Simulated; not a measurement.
Single-point calculation of Hf

The run: single-point calculation of Hf (1 atom in the cell). Method and program: DFT PBEsol, scalar-relativistic, plane waves, PAW, no spin polarisation.

The structure derives from an entry of the Crystallography Open Database. It belongs to a series of runs on one base structure; here: strain -0.040 along x and y, +0.080 along z, atoms carried along.

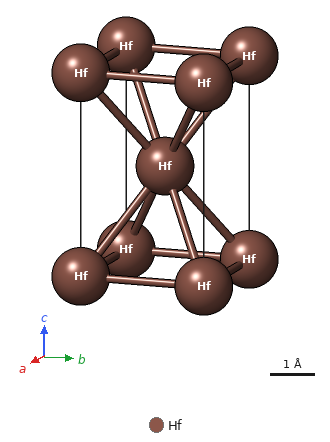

Fig. 1: The input geometry (ball-and-stick view of the cell 2 times as large as that of the calculation, set on its symmetry axes, seen slightly off an axis). An atom can appear more than once, as a periodic image. Near neighbours in the periodic cell (some may lie outside the picture): Hf has 12 Hf at 3.01 to 3.21 Å.

**Input file**
```yaml
crystal:
  lattice:
    - [0.0, 2.1312, 2.3976]
    - [2.1312, 0.0, 2.3976]
    - [2.1312, 2.1312, 0.0]
  atoms:
    - { symbol: Hf, position: [0.0, 0.0, 0.0] }
basis:
  ecutwfc: 420
kpoints:
  mp_grid: { grid: [18, 18, 18] }
hamiltonian:
  xc: pbesol
scf:
  occupations: { method: gaussian, width: 0.15 }
output:
  forces: true
  stress: true
  eigenvalues: true
  write_density: true
  write_potential: true
  elf: true
  volumetric_format: npy
```

Hardware: 1 thread of Arm Neoverse V1, 24 GiB of memory available, shared host.

Launched with:
```bash
dft run input.yaml --threads 1 --pin off --max-ram 2560MiB --backend cpu --events-out ev --progress --plain --runs-dir out
```

**Log**
```
Engine: dft, aarch64-unknown-linux-gnu
Pseudopotentials: kind: paw
Pseudopotential: Hf, paw, valence charge 26, recommended cutoff 420 eV (normal), Hf.paw
Functional definition: PBEsol
  exchange = pbesol_x
  correlation = pbesol_c
Crystal: 1 atoms, lattice volume = 21.780 Å³
Basis set: ecut = 420 eV, 413 PW (Γ), exchange–correlation on 48×48×48 points (8 copies of the dense FFT grid, shifted against one another)
Bands: 17, of which v1, the nominal top of the filled ones, is band 13 counted from 1 (12 counted from 0)
Symmetry: 16 space group operations
Space group: I4/mmm (ITA 139), of the structure as read, at distance tolerance 2.8e-5 Å
k-points: 480 of 5832
Non-local potential: Hf, projectors of the file, l = 0: 3, l = 1: 2, l = 2: 2, l = 3: 3
PAW form: soft (Blöchl's): semilocal exchange-correlation on the pseudo side does not see the compensation charge
PAW frozen core: Hf, regenerated for the run's functional, and the local potential with it (the file was generated under x = pbe(κ = 0.804, μ = 0.2195149727645171), c = pbe(β = 0.06672455060314922))
PAW one-centre angular grid: Hf, 590 points (default); XC on 64 Gauss nodes
Initial density: superposition of atomic densities (neutral atoms: chi_scale 0, normalization atom), corrected by the library's trained network
Initial wavefunctions: pseudopotential atomic-orbital guess
Functional: x = pbesol(κ = 0.804, μ = 0.12345679012345678), c = pbesol(β = 0.046)
SCF iter   1: F=—  HF=-15597.930077 eV  |F-HF|=—  |Δ(HF+E_count)|=         —  Δρ=2.33e-3  dr2=5.58e-4  ethr=1.77e-3  ⟨swp⟩=5.0  Hψ=35276  notcnv=0
preconditioner: auto → Kerker (q_TF=auto, 2.810 Å⁻¹)  [metal: Δε(μ)=0.006 eV  Ē_g=18.502 eV  σ=0.150 eV  W_gap=0.02  n_scr=10 (ndim 8)  ℏωp=39.0 eV  f_vac=0.000  D(μ)=1.72/eV (n_scr^D=14)]
SCF iter   2: F=—  HF=-15597.930056 eV  |F-HF|=—  |Δ(HF+E_count)|=   2.09e-5  Δρ=1.31e-3  dr2=1.58e-4  ethr=2.15e-6  ⟨swp⟩=2.2  Hψ=17897  notcnv=0
SCF iter   3: F=—  HF=-15597.930131 eV  |F-HF|=—  |Δ(HF+E_count)|=   7.45e-5  Δρ=4.25e-4  dr2=2.58e-5  ethr=6.08e-7  ⟨swp⟩=2.8  Hψ=14348  notcnv=0
SCF iter   4: F=—  HF=-15597.930125 eV  |F-HF|=—  |Δ(HF+E_count)|=   5.57e-6  Δρ=7.65e-5  dr2=5.77e-7  ethr=9.93e-8  ⟨swp⟩=2.0  Hψ=14438  notcnv=0
SCF iter   5: F=—  HF=-15597.930127 eV  |F-HF|=—  |Δ(HF+E_count)|=   1.77e-6  Δρ=1.36e-5  dr2=3.11e-8  ethr=2.22e-9  ⟨swp⟩=2.9  Hψ=16083  notcnv=0
SCF iter   6: F=-15597.930127 eV  HF=-15597.930127 eV  |F-HF|=2.83e-8  |Δ(HF+E_count)|=   2.32e-7  Δρ=4.17e-6  dr2=3.15e-9  ethr=1.20e-10  ⟨swp⟩=10.2  Hψ=62454  notcnv=0
SCF 1 converged in 6 iterations: F = -15597.930127 eV  dr2 = 3.15e-9
  greatest PAW one-centre occupation: 0.998 electrons in one spin orbital (limit 2), on the Hf atom at site 0 (counted from 0), in its partial waves of l = 0
```

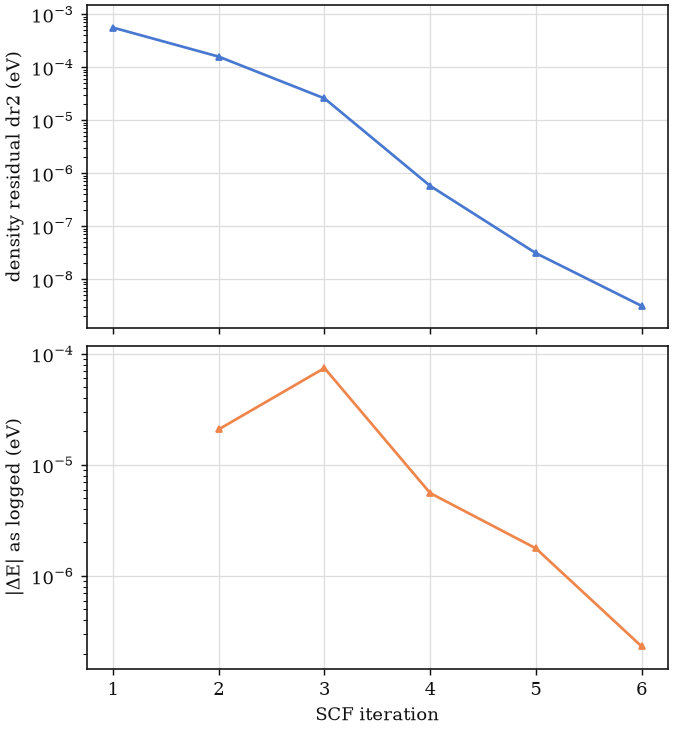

Fig. 2: Convergence of the self-consistent field: density residual dr2 and size of the energy change against the SCF iteration. The residual falls at every step.

```
SCF converged after 6 iterations
Free energy (F): -15597.930127 eV
Harris-Foulkes:  -15597.930127 eV  (|F-HF|=2.83e-8)
Internal energy: -15597.910768 eV  (E = F + TS)
E sigma→0 (E₀):  -15597.920447 eV
Entropy (-TS):   -0.019359 eV (-19.359 meV/atom)
Fermi energy:    20.109756 eV
--- Per-component energies (eV) ---
  E_band       = 49.420058
  E_kinetic    = 425.521529
  E_local      = -5007.826732  (includes V_loc(G=0)·N_el)
  E_nonlocal   = -1238.655506
  E_hartree    = 2359.056120
  E_xc         = -297.993790
  E_vxc        = -266.287615  (∫ρ·V_xc dr)
  E_paw        = -6807.495139  (= ΣΔE_a)
  E_vpaw       = 1418.557044  (= ΣTr[D̂ρ^β])
  E_aug_tail   = -0.000001  (compensation charges beyond the density's cutoff)
  E_ewald      = -5031.768340
  E_core_change = 1.251092  (= ΣΔE_core)
  E_smearing   = -0.019359  (= −TS)
  E_closure    = 0.000000  (closes the sum)
  Σ components = -15597.930127   (vs F -15597.930127, Δ=0.00e0)
--- Forces (eV/Å), atoms counted from 1 ---
  atom   1  Hf    -0.00000000     0.00000000     0.00000000
  max |Σ_I F_I| component: 1.58e-30 eV/Å
--- Stress (GPa, compression-positive) ---
        0.815335       0.000000       0.000000
        0.000000       0.815335      -0.000000
        0.000000      -0.000000      -5.149999
  P = ⅓ Tr σ = -1.1731 GPa (-11.731 kbar)
--- Band table (eV; the first three rows and the last of 480) ---
  k-point 0: bands = ["-41.4819", "-9.7430", "-9.7106", "-9.7106", "8.5499", "8.5727", "8.5755", "8.5755", "8.6490", "8.6597", "8.6597", "12.8627", "20.6445", "22.1211", "22.1211", "23.1887", "25.4190"]
  k-point 1: bands = ["-41.4797", "-9.7573", "-9.7318", "-9.7120", "8.5516", "8.5736", "8.5752", "8.5769", "8.6477", "8.6570", "8.6591", "12.9753", "20.6707", "22.0209", "22.1773", "23.1688", "25.3253"]
  k-point 2: bands = ["-41.4733", "-9.8343", "-9.7559", "-9.7161", "8.5561", "8.5727", "8.5782", "8.5811", "8.6433", "8.6494", "8.6581", "13.3032", "20.7050", "21.7678", "22.3323", "23.1723", "25.0867"]
  k-point 479: bands = ["-41.4125", "-10.5194", "-9.9249", "-9.9249", "8.5941", "8.5941", "8.5983", "8.6141", "8.6141", "8.6154", "8.6214", "16.5805", "18.0833", "21.6573", "26.8250", "27.2009", "27.2009"]
```

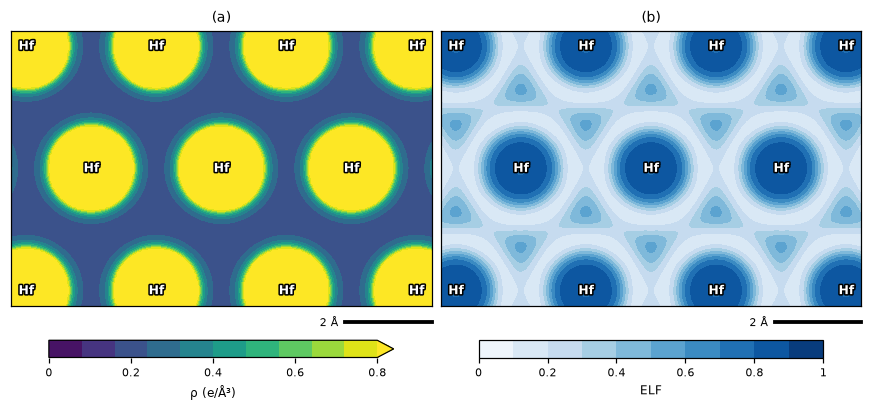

Fig. 3: (a) valence charge density (pseudo); (b) ELF on the (011̄) plane of the conventional cell. Atoms in the plane: Hf. Hf–Hf (3.01 Å): the density is about 0.21 e/Å³ at the midpoint; the ELF is about 0.20 at the midpoint; no localised pair between them. Hf–Hf (3.21 Å): the density is about 0.19 e/Å³ at the midpoint; the ELF is about 0.30 at the midpoint; no localised pair between them. Away from the nuclei the density in this plane falls to 0.19 e/Å³ at its lowest. The strong features right at Hf lie inside the PAW spheres (semicore, d or f shells) and say nothing about bonding. The fields are those of the smooth PAW valence density.

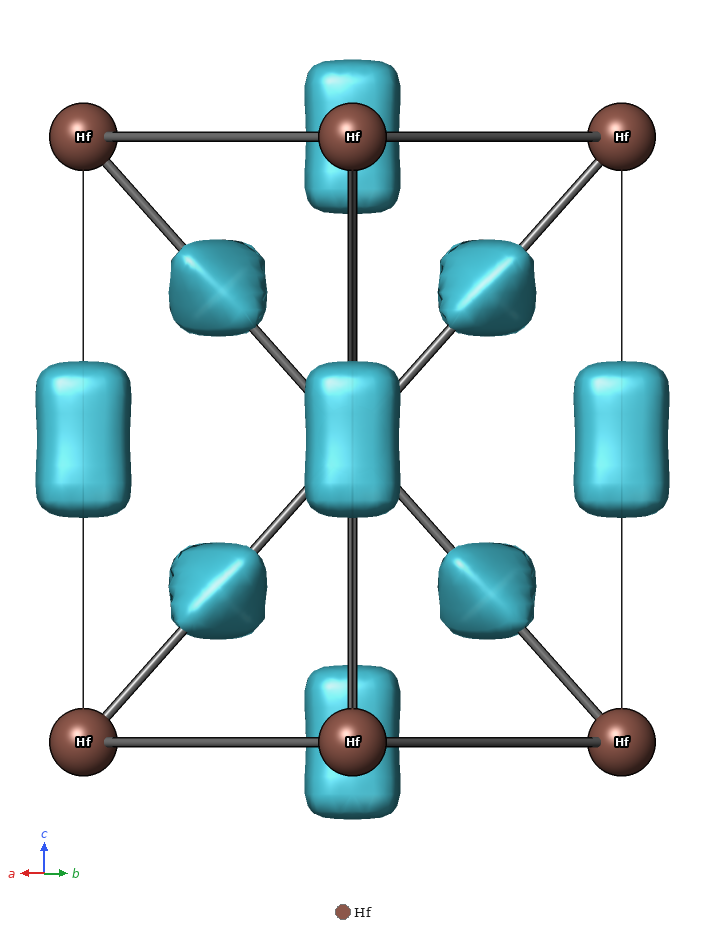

Fig. 4: Isosurface of the ELF at 0.55 (cyan), seen along [110]. Only the valence region is drawn (cores and ρ < 0.01 e/Å³ removed). Sticks mark near contacts. The outline is the cell set on symmetry axes. Along the contacts the grid gives the following. Hf–Hf (3.01 Å): the ELF is about 0.20 at the midpoint (no shared electron pair). Hf–Hf (3.21 Å): the ELF is about 0.30 at the midpoint; no shared electron pair.

**Key numbers**

- outcome: converged
- space group (tolerance 0.01 Å): I4/mmm (139)
- electrons treated: 26
- free energy: −15597.9301 eV
- Fermi energy: 20.110 eV
- gap on the k-point mesh: none (metallic)
- pressure: −1.17 GPa
- largest force (length of the vector): under 0.001 eV/Å
- wall time: 14 s
- peak memory: 0.43 GiB

Spin–orbit coupling is left out, which matters for Hf.
